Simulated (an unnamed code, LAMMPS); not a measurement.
# Glassy 69SiO2-19Al2O3-6SrO-6Li2O (mol %) (106 atoms): a short ab initio trajectory

How do the atoms of glassy 69SiO2-19Al2O3-6SrO-6Li2O (mol %) (106 atoms) move, and what local order do they keep?

Main program and level: unnamed code; Kohn-Sham DFT, revPBE, PAW (set soft_2), plane waves.

## 1. Starting point

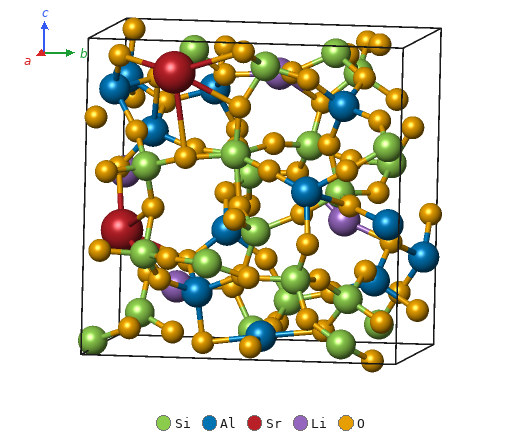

Start, viewed slightly off an axis; silicon green, aluminium blue, strontium red, lithium purple, oxygen orange. Bonds to atoms that aren't drawn are left out. Some periodic images of atoms are drawn too.

The cell holds 106 atoms: 22 Si, 12 Al, 2 Sr, 4 Li and 66 O. Cell: a = 10.840 Å, b = 10.840 Å, c = 10.840 Å, α = 90.0°, β = 90.0°, γ = 90.0°. 106 atoms (22 Si, 12 Al, 2 Sr, 4 Li, 66 O) placed at random at 2.87 g/cm³, melted at 4000 K for 10 ps at fixed volume with the Morse and Coulomb pair potential with partial charges (Pedone, Malavasi, Menziani, Cormack and Segre, J. Phys. Chem. B 110, 11780 (2006)). Quenched from 4000 K to 300 K at 50 K/ps and fixed volume, held 5 ps.

Limits known from the start: The quench rate of 50 K/ps is orders of magnitude faster than experiment, which tends to freeze in extra defects. The starting topology of bonds comes from the classical model, and needn't be the one that DFT or experiment would give. The Brillouin zone is sampled at Γ only, in a cell whose shortest periodic width is 11 Å.

## 2. The classical run that made the cell

A classical potential supplies the starting structure, since it reaches far longer times than DFT.

This step: classical MD, Morse and Coulomb pair potential with partial charges (Pedone, Malavasi, Menziani, Cormack and Segre, J. Phys. Chem. B 110, 11780 (2006)) (LAMMPS 22 Jul 2025 - Update 4).

Input file in.lmp:

```
# melt-quench of Si22Al12Sr2Li4O66
units metal
atom_style charge
boundary p p p
region box block 0 10.8397 0 10.8397 0 10.8397
create_box 5 box
mass 1 28.0850   # Si
mass 2 26.9815   # Al
mass 3 87.6200   # Sr
mass 4 6.9400   # Li
mass 5 15.9990   # O
create_atoms 1 random 22 341389 NULL overlap 1.5 maxtry 2000
create_atoms 2 random 12 341396 NULL overlap 1.5 maxtry 2000
create_atoms 3 random 2 341403 NULL overlap 1.5 maxtry 2000
create_atoms 4 random 4 341410 NULL overlap 1.5 maxtry 2000
create_atoms 5 random 66 341417 NULL overlap 1.5 maxtry 2000
pair_style hybrid/overlay pedone 5.5 coul/long 8.0
pair_coeff * * coul/long
pair_coeff 1 5 pedone 0.340554 2.006700 2.100000 1   # Si-O
pair_coeff 2 5 pedone 0.361581 1.900442 2.164818 0.9   # Al-O
pair_coeff 3 5 pedone 0.019623 1.886000 3.328330 3   # Sr-O
pair_coeff 4 5 pedone 0.001114 3.429506 2.681360 1   # Li-O
pair_coeff 5 5 pedone 0.042395 1.379316 3.618701 22   # O-O
set type 1 charge 2.4
set type 2 charge 1.8
set type 3 charge 1.2
set type 4 charge 0.6
set type 5 charge -1.2
kspace_style pppm 1.0e-4
neigh_modify delay 0 every 1 check yes
thermo_style custom step time temp pe press density
thermo_modify norm yes
timestep 0.002
thermo 100
# [... 15 lines left out ...]
fix md all nvt temp 4000 300 0.2
run 37000 post no
unfix md
thermo 1250
fix md all nvt temp 300 300 0.2
run 2500 post no
unfix md
write_dump all custom glass.dump id type xs ys zs modify sort id
```

On the command line:

```console
$ lmp -in in.lmp -log none -nocite
```

Numbers of over 12 decimals in the logs are rounded to 6 here.

The log of the run:

```text
LAMMPS (22 Jul 2025 - Update 4)
Created orthogonal box = (0 0 0) to (10.8397 10.8397 10.8397)
Created 22 atoms
Created 12 atoms
Created 2 atoms
Created 4 atoms
Created 66 atoms
PPPM initialization ...
  G vector (1/distance) = 0.38294466
  grid = 12 12 12
  estimated relative force accuracy = 6.0529906e-05
   Step          Time           Temp          PotEng         Press         Density
         0   0              0             -3.0712789      706446.5       2.8690283
        87   0.174          0             -15.255137      16811.591      2.8690283
Minimization stats:
  Stopping criterion = energy tolerance
  Energy initial, next-to-last, final =
     -3.07127888443561  -15.2536828238515  -15.2551373566599
  Force two-norm initial, final = 315.33707 2.7418419
  Iterations, force evaluations = 87 112
   Step          Time           Temp          PotEng         Press         Density
         0   0              4000          -15.255137      62339.871      2.8690283
       500   1              1791.6936     -15.045534      14743.367      2.8690283
      1000   2              1871.3512     -15.083961      44634.446      2.8690283
   Step          Time           Temp          PotEng         Press         Density
      1000   2              1871.3512     -15.083961      44634.446      2.8690283
      1666   3.332          4326.869      -14.625801      48080.077      2.8690283
      2499   4.998          4195.8686     -14.693044      58975.478      2.8690283
      3332   6.664          3415.5159     -14.7275        61221.144      2.8690283
      4165   8.33           4086.8045     -14.748815      16246.699      2.8690283
      4998   9.996          4030.9571     -14.640352      39810.572      2.8690283
      5831   11.662         3961.2202     -14.64527       42830.53       2.8690283
[... 1 line left out ...]
   Step          Time           Temp          PotEng         Press         Density
[... 12 lines left out ...]
   Step          Time           Temp          PotEng         Press         Density
     43000   86             290.22326     -15.345943      5306.9653      2.8690283
     43750   87.5           315.39801     -15.351022     -8278.0474      2.8690283
     45000   90             311.7409      -15.353635     -8828.3748      2.8690283
     45500   91             294.37994     -15.344146     -639.8143       2.8690283
```

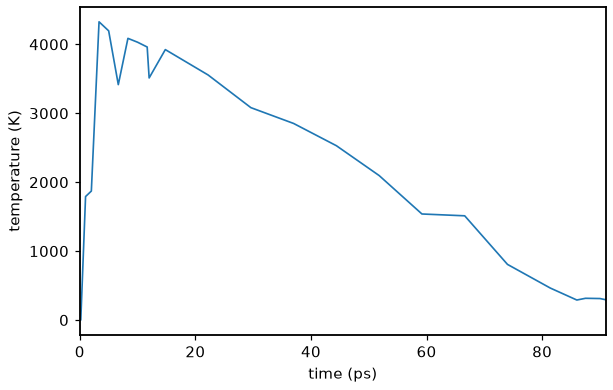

Temperature against time.

## 3. Dynamics at 600 K

A Nosé–Hoover thermostat steers the temperature while disturbing the dynamics little. The time step is 1.0 fs.

Input file input.yaml:

```yaml
crystal:
  lattice:
    - [10.8397, 0.0, 0.0]
    - [0.0, 10.8397, 0.0]
    - [0.0, 0.0, 10.8397]
  atoms:
    - { symbol: Si, position: [0.90312, 0.94763, 0.67871] }
    - { symbol: Si, position: [0.61895, 0.7652, 0.51069] }
    - { symbol: Si, position: [0.73772, 0.16161, 0.58421] }
    - { symbol: Si, position: [0.77252, 0.44773, 0.63253] }
    - { symbol: Si, position: [0.00156, 0.82511, 0.05768] }
    - { symbol: Si, position: [0.94204, 0.38662, 0.29629] }
    - { symbol: Si, position: [0.41325, 0.26684, 0.93473] }
    - { symbol: Si, position: [0.21236, 0.76637, 0.86394] }
    - { symbol: Si, position: [0.77793, 0.01047, 0.03002] }
    - { symbol: Si, position: [0.47165, 0.41428, 0.61296] }
    - { symbol: Si, position: [0.48389, 0.72582, 0.94276] }
    - { symbol: Si, position: [0.2805, 0.56957, 0.14302] }
    - { symbol: Si, position: [0.05454, 0.43082, 0.03017] }
    - { symbol: Si, position: [0.39456, 0.90052, 0.59455] }
    - { symbol: Si, position: [0.62741, 0.79921, 0.17641] }
    - { symbol: Si, position: [0.11639, 0.41599, 0.52812] }
    - { symbol: Si, position: [0.26474, 0.62528, 0.63363] }
    - { symbol: Si, position: [0.60042, 0.49849, 0.37815] }
    - { symbol: Si, position: [0.8027, 0.54056, 0.91542] }
    - { symbol: Si, position: [0.75142, 0.16451, 0.30723] }
    - { symbol: Si, position: [0.24228, 0.0936, 0.0874] }
    - { symbol: Si, position: [0.87039, 0.66036, 0.24852] }
    - { symbol: Al, position: [0.37187, 0.1375, 0.67085] }
    - { symbol: Al, position: [0.86044, 0.9488, 0.43122] }
    - { symbol: Al, position: [0.5721, 0.03654, 0.81429] }
    - { symbol: Al, position: [0.70745, 0.78132, 0.79071] }
    - { symbol: Al, position: [0.53482, 0.30856, 0.17801] }
    - { symbol: Al, position: [0.33862, 0.84716, 0.21788] }
    - { symbol: Al, position: [0.14297, 0.0263, 0.82414] }
    - { symbol: Al, position: [0.54447, 0.5159, 0.04536] }
    - { symbol: Al, position: [0.11301, 0.97527, 0.28282] }
    - { symbol: Al, position: [0.90972, 0.69407, 0.52966] }
    - { symbol: Al, position: [0.1792, 0.30744, 0.79783] }
    - { symbol: Al, position: [0.34264, 0.37595, 0.36351] }
    - { symbol: Sr, position: [0.47122, 0.05798, 0.36176] }
    - { symbol: Sr, position: [0.84327, 0.25655, 0.89034] }
    - { symbol: Li, position: [0.19901, 0.73086, 0.39665] }
    - { symbol: Li, position: [0.14538, 0.0241, 0.52571] }
    - { symbol: Li, position: [0.33826, 0.53075, 0.86302] }
    - { symbol: Li, position: [0.00551, 0.18071, 0.15826] }
    - { symbol: O, position: [0.93376, 0.48513, 0.96811] }
    - { symbol: O, position: [0.60986, 0.43344, 0.64433] }
    - { symbol: O, position: [0.84399, 0.56526, 0.58838] }
    - { symbol: O, position: [0.85918, 0.13492, 0.07948] }
    - { symbol: O, position: [0.40768, 0.26294, 0.268] }
    - { symbol: O, position: [0.01343, 0.40512, 0.4213] }
    - { symbol: O, position: [0.08966, 0.32731, 0.92572] }
    - { symbol: O, position: [0.65306, 0.1187, 0.68837] }
    - { symbol: O, position: [0.55167, 0.71481, 0.06921] }
    - { symbol: O, position: [0.67196, 0.17869, 0.44898] }
    - { symbol: O, position: [0.8335, 0.04713, 0.56924] }
    - { symbol: O, position: [0.15878, 0.57412, 0.5399] }
    - { symbol: O, position: [0.68726, 0.91435, 0.11079] }
    - { symbol: O, position: [0.2442, 0.88638, 0.33546] }
    - { symbol: O, position: [0.16303, 0.10943, 0.2092] }
    - { symbol: O, position: [0.79676, 0.46126, 0.78431] }
    - { symbol: O, position: [0.32752, 0.76375, 0.59481] }
    - { symbol: O, position: [0.50732, 0.59075, 0.87878] }
    - { symbol: O, position: [0.69, 0.06429, 0.92809] }
    - { symbol: O, position: [0.34491, 0.74807, 0.9305] }
    - { symbol: O, position: [0.50574, 0.83815, 0.2587] }
    - { symbol: O, position: [0.75576, 0.81345, 0.47992] }
    - { symbol: O, position: [0.5177, 0.87425, 0.50898] }
    - { symbol: O, position: [0.94968, 0.82446, 0.6039] }
    - { symbol: O, position: [0.3308, 0.35585, 0.85409] }
    - { symbol: O, position: [0.19768, 0.88886, 0.78372] }
    - { symbol: O, position: [0.70278, 0.50168, 0.0208] }
    - { symbol: O, position: [0.51606, 0.32877, 0.01753] }
    - { symbol: O, position: [0.3258, 0.02593, 0.55054] }
    - { symbol: O, position: [0.22912, 0.35642, 0.47441] }
    - { symbol: O, position: [0.16386, 0.52255, 0.06503] }
    - { symbol: O, position: [0.42682, 0.27736, 0.62188] }
    - { symbol: O, position: [0.80458, 0.29388, 0.61979] }
    - { symbol: O, position: [0.56858, 0.82797, 0.87242] }
    - { symbol: O, position: [0.72736, 0.71797, 0.24159] }
    - { symbol: O, position: [0.44935, 0.97121, 0.71295] }
    - { symbol: O, position: [0.37038, 0.52134, 0.64351] }
    - { symbol: O, position: [0.28616, 0.70667, 0.17331] }
    [... 22 atom lines left out ...]
    - { symbol: O, position: [0.89714, 0.91386, 0.00182] }
    - { symbol: O, position: [0.87211, 0.25314, 0.30363] }
    - { symbol: O, position: [0.93622, 0.70815, 0.12939] }
    - { symbol: O, position: [0.09334, 0.77837, 0.95611] }
    - { symbol: O, position: [0.20842, 0.65308, 0.7673] }
    - { symbol: O, position: [0.7901, 0.67606, 0.87744] }
kpoints:
  mp_grid: { grid: [1, 1, 1] }
hamiltonian:
  xc: revpbe
scf:
  occupations: { method: fermi_dirac, width: 0.025 }
output:
  forces: true
md:
  timestep: 1.0
  n_steps: 200
  ensemble: nvt_nose_hoover
  temperature: 600
  initial_velocities: maxwell_boltzmann
  seed: 5196
```

On the command line:

```console
$ dft run input.yaml --threads 4 --pin off --max-ram 8192MiB --backend cpu --events-out ev --progress --plain --runs-dir out
```

The log of the run:

```text
Warning: md: disabling space-group detection — thermal motion breaks the input geometry's symmetry, so no spatial operation reduces the k-mesh or symmetrises the density; time reversal is kept, so that k and −k are solved as one point where they differ and the mesh holds both, and exact exchange and, on two spinor components, a DFT+U term hold to it where the run has them: [...]
Engine: dft, aarch64-unknown-linux-gnu
Pseudopotentials: kind: paw
Pseudopotential: Si, paw, valence charge 4, recommended cutoff 420 eV (normal), Si.paw
Pseudopotential: Al, paw, valence charge 3, recommended cutoff 420 eV (normal), Al.paw
Pseudopotential: Sr, paw, valence charge 10, recommended cutoff 420 eV (normal), Sr.paw
Pseudopotential: Li, paw, valence charge 3, recommended cutoff 420 eV (normal), Li.paw
Pseudopotential: O, paw, valence charge 6, recommended cutoff 420 eV (normal), O.paw
[... 5 lines on functional and potentials left out ...]
Crystal: 106 atoms, lattice volume = 1273.655 Å³
Basis set: ecut = 420 eV, 24885 PW (Γ), exchange–correlation on 150×150×150 points (8 copies of the dense FFT grid, shifted against one another)
Bands: 382, of which v1, the nominal top of the filled ones, is band 276 counted from 1 (275 counted from 0)
Symmetry: 1 space group operations
k-points: 1
[... 15 lines on functional and potentials left out ...]
Initial density: superposition of atomic densities (neutral atoms: chi_scale 0, normalization atom), corrected by the library's trained network
Initial wavefunctions: pseudopotential atomic-orbital guess
Functional: x = revpbe(κ = 1.245, μ = 0.219515), c = pbe(β = 0.066725)
SCF iter   1: F=—  HF=-66076.476884 eV  |F-HF|=—  |Δ(HF+E_count)|=         —  Δρ=3.97e-3  dr2=2.45e-1  ethr=1.77e-3  ⟨swp⟩=7.0  Hψ=1875  notcnv=0  defer=39
preconditioner: auto → Resta (q_TF=auto, 2.373 Å⁻¹)  ε∞=3.3  [insulator: Δε(μ)=3.412 eV  Ē_g=16.111 eV  σ=0.025 eV  W_gap=1.00  n_scr=256 (ndim 8)  ℏωp=24.2 eV  f_vac=0.085  D(μ)=0.00/eV (n_scr^D=0)  ε∞_Penn≈3.3]
SCF iter   2: F=—  HF=-66076.467650 eV  |F-HF|=—  |Δ(HF+E_count)|=   9.23e-3  Δρ=2.04e-3  dr2=4.63e-2  ethr=4.44e-5  ⟨swp⟩=2.0  Hψ=623  notcnv=0  defer=99
SCF iter   3: F=—  HF=-66076.470112 eV  |F-HF|=—  |Δ(HF+E_count)|=   2.46e-3  Δρ=8.11e-4  dr2=1.36e-2  ethr=8.39e-6  ⟨swp⟩=2.0  Hψ=484  notcnv=0  defer=99
SCF iter   4: F=—  HF=-66076.470956 eV  |F-HF|=—  |Δ(HF+E_count)|=   8.45e-4  Δρ=2.45e-4  dr2=8.11e-4  ethr=2.47e-6  ⟨swp⟩=2.0  Hψ=498  notcnv=0  defer=99
SCF iter   5: F=—  HF=-66076.471445 eV  |F-HF|=—  |Δ(HF+E_count)|=   4.89e-4  Δρ=1.79e-4  dr2=3.42e-4  ethr=1.47e-7  ⟨swp⟩=2.0  Hψ=538  notcnv=0  defer=99
SCF iter   6: F=—  HF=-66076.471450 eV  |F-HF|=—  |Δ(HF+E_count)|=   4.86e-6  Δρ=3.83e-5  dr2=2.07e-5  ethr=6.19e-8  ⟨swp⟩=2.0  Hψ=495  notcnv=0  defer=99
SCF iter   7: F=—  HF=-66076.469049 eV  |F-HF|=—  |Δ(HF+E_count)|=   2.40e-3  Δρ=1.93e-5  dr2=4.02e-6  ethr=3.75e-9  ⟨swp⟩=2.0  Hψ=658  notcnv=0  defer=99
SCF iter   8: F=—  HF=-66076.469055 eV  |F-HF|=—  |Δ(HF+E_count)|=   5.49e-6  Δρ=1.02e-5  dr2=1.13e-6  ethr=7.28e-10  ⟨swp⟩=2.0  Hψ=553  notcnv=0  defer=99
SCF iter   9: F=-66076.469056 eV  HF=-66076.469056 eV  |F-HF|=1.00e-7  |Δ(HF+E_count)|=   7.75e-7  Δρ=2.52e-6  dr2=8.13e-8  ethr=1.81e-11  ⟨swp⟩=3.0  Hψ=1470  notcnv=0
SCF 1 converged in 9 iterations: F = -66076.469056 eV  dr2 = 8.13e-8
[... from here on, the SCF cycles and remarks between the steps are left out, and one step in 2 is shown ...]
md step     0: t =     0.00 fs  T =   600.0 K  F+E_penalty+E_count = -66076.46905581 eV  E_kin = 8.143380 eV  conserved = -66068.32567588 eV  (9 SCF iters)
md step     1: t =     1.00 fs  T =   613.8 K  F+E_penalty+E_count = -66076.65692909 eV  E_kin = 8.331096 eV  conserved = -66068.32582876 eV  (9 SCF iters)
md step     3: t =     3.00 fs  T =   662.1 K  F+E_penalty+E_count = -66077.31529984 eV  E_kin = 8.986809 eV  conserved = -66068.32828539 eV  (9 SCF iters)
md step     5: t =     5.00 fs  T =   726.1 K  F+E_penalty+E_count = -66078.18960225 eV  E_kin = 9.855115 eV  conserved = -66068.33325683 eV  (4 SCF iters)
md step     7: t =     7.00 fs  T =   782.3 K  F+E_penalty+E_count = -66078.95984789 eV  E_kin = 10.617773 eV  conserved = -66068.33800737 eV  (4 SCF iters)
md step     9: t =     9.00 fs  T =   808.8 K  F+E_penalty+E_count = -66079.32542531 eV  E_kin = 10.976810 eV  conserved = -66068.33896253 eV  (3 SCF iters)
md step    11: t =    11.00 fs  T =   800.0 K  F+E_penalty+E_count = -66079.21220423 eV  E_kin = 10.858341 eV  conserved = -66068.33556699 eV  (4 SCF iters)
md step    13: t =    13.00 fs  T =   769.8 K  F+E_penalty+E_count = -66078.80755892 eV  E_kin = 10.447304 eV  conserved = -66068.33070915 eV  (4 SCF iters)
md step    15: t =    15.00 fs  T =   738.4 K  F+E_penalty+E_count = -66078.39274667 eV  E_kin = 10.022161 eV  conserved = -66068.32790370 eV  (3 SCF iters)
md step    17: t =    17.00 fs  T =   718.2 K  F+E_penalty+E_count = -66078.13283349 eV  E_kin = 9.747191 eV  conserved = -66068.32840045 eV  (4 SCF iters)
md step    19: t =    19.00 fs  T =   706.9 K  F+E_penalty+E_count = -66077.99838479 eV  E_kin = 9.594756 eV  conserved = -66068.33055143 eV  (4 SCF iters)
md step    21: t =    21.00 fs  T =   694.9 K  F+E_penalty+E_count = -66077.85372900 eV  E_kin = 9.431527 eV  conserved = -66068.33212602 eV  (4 SCF iters)
md step    23: t =    23.00 fs  T =   674.1 K  F+E_penalty+E_count = -66077.58972775 eV  E_kin = 9.149621 eV  conserved = -66068.33219945 eV  (5 SCF iters)
md step    25: t =    25.00 fs  T =   643.3 K  F+E_penalty+E_count = -66077.18836395 eV  E_kin = 8.731359 eV  conserved = -66068.33100750 eV  (3 SCF iters)
[...]
md step   193: t =   193.00 fs  T =   582.8 K  F+E_penalty+E_count = -66078.58092747 eV  E_kin = 7.910216 eV  conserved = -66068.33499930 eV  (4 SCF iters)
md step   195: t =   195.00 fs  T =   590.1 K  F+E_penalty+E_count = -66078.69052227 eV  E_kin = 8.009207 eV  conserved = -66068.33570195 eV  (3 SCF iters)
md step   197: t =   197.00 fs  T =   594.7 K  F+E_penalty+E_count = -66078.76195371 eV  E_kin = 8.070890 eV  conserved = -66068.33581977 eV  (4 SCF iters)
md step   199: t =   199.00 fs  T =   596.3 K  F+E_penalty+E_count = -66078.79325280 eV  E_kin = 8.093716 eV  conserved = -66068.33492053 eV  (3 SCF iters)
md step   200: t =   200.00 fs  T =   597.2 K  F+E_penalty+E_count = -66078.80921298 eV  E_kin = 8.105605 eV  conserved = -66068.33439959 eV  (9 SCF iters)
SCF converged after 9 iterations
Free energy (F): -66078.809213 eV
Harris-Foulkes:  -66078.809213 eV  (|F-HF|=1.64e-8)
Internal energy: -66078.809213 eV  (E = F + TS)
E sigma→0 (E₀):  -66078.809213 eV
Fermi energy:    6.652369 eV
--- Per-component energies (eV) ---
  E_band       = -1981.024687
  E_kinetic    = 13639.040934
  E_local      = -32277.981788  (includes V_loc(G=0)·N_el)
  E_nonlocal   = 4018.407615
  E_hartree    = 11653.736824
  E_xc         = -7035.786936
  E_vxc        = -8059.827946  (∫ρ·V_xc dr)
  E_paw        = -32989.122828  (= ΣΔE_a)
  E_vpaw       = -2608.303759  (= ΣTr[D̂ρ^β])
  E_aug_tail   = 0.165804  (compensation charges beyond the density's cutoff)
  E_ewald      = -23085.562040
  E_core_change = -1.706799  (= ΣΔE_core)
  E_smearing   = -0.000000  (= −TS)
  E_closure    = -0.000000  (closes the sum)
  Σ components = -66078.809213   (vs F -66078.809213, Δ=0.00e0)
--- Forces (eV/Å), atoms counted from 1 ---
  atom   1  Si     0.69523099     0.05509206     1.33272298
  atom   2  Si     1.78594153     1.51273286     1.59751813
  atom   3  Si    -1.57850411    -0.32361552     0.79111947
  atom   4  Si     0.90730147     1.23621435    -0.61054620
  atom   5  Si    -0.34902531    -1.35732977    -1.70118149
  atom   6  Si    -1.66098569    -0.64683912    -2.22750724
  atom   7  Si    -0.97435993     2.35971814     0.76918901
  atom   8  Si     1.30519356    -0.47128398    -0.80904482
  atom   9  Si     0.72389743     3.50656568    -1.24257223
  atom  10  Si    -1.51236668    -0.71171652     0.74847704
  atom  11  Si     0.69317766    -0.18204900    -0.75071327
  atom  12  Si    -1.06918696     2.55798792     0.26356150
  atom  13  Si    -1.85160638    -1.97429614     0.23988408
  atom  14  Si    -0.55664050     0.68300238     0.32554118
[...]
atom 105  O      0.45560738     2.60047989     0.49381499
  atom 106  O     -1.27892008    -1.13328233     0.23047416
  max |Σ_I F_I| component: 1.07e-4 eV/Å
--- MD trajectory: 200 steps, t = 0.0 → 200.0 fs ---
  final state: T = 597.2 K   F+E_penalty+E_count = -66078.80921298 eV   E_kin = 8.105605 eV
  conserved energy: peak-to-peak 1.410e-2 eV (1.330e-4 eV/atom) over 200.0 fs
```

Wall time 24 min (4 threads of Arm Neoverse V2, shared host); peak memory 1.8 GiB.

The program notes that it switched symmetry off.

(Part 1 of 3 ends here.)

[Logs are printed without paths, hosts, clocks, repeated set-up lines and the standing remarks that a program may print on its own settings, such as how far it seeks lower states.]

[Hosts, paths, dates, database ids (printed as entryN), source tags and the programs' standing remarks are cut or masked in the printed files.]
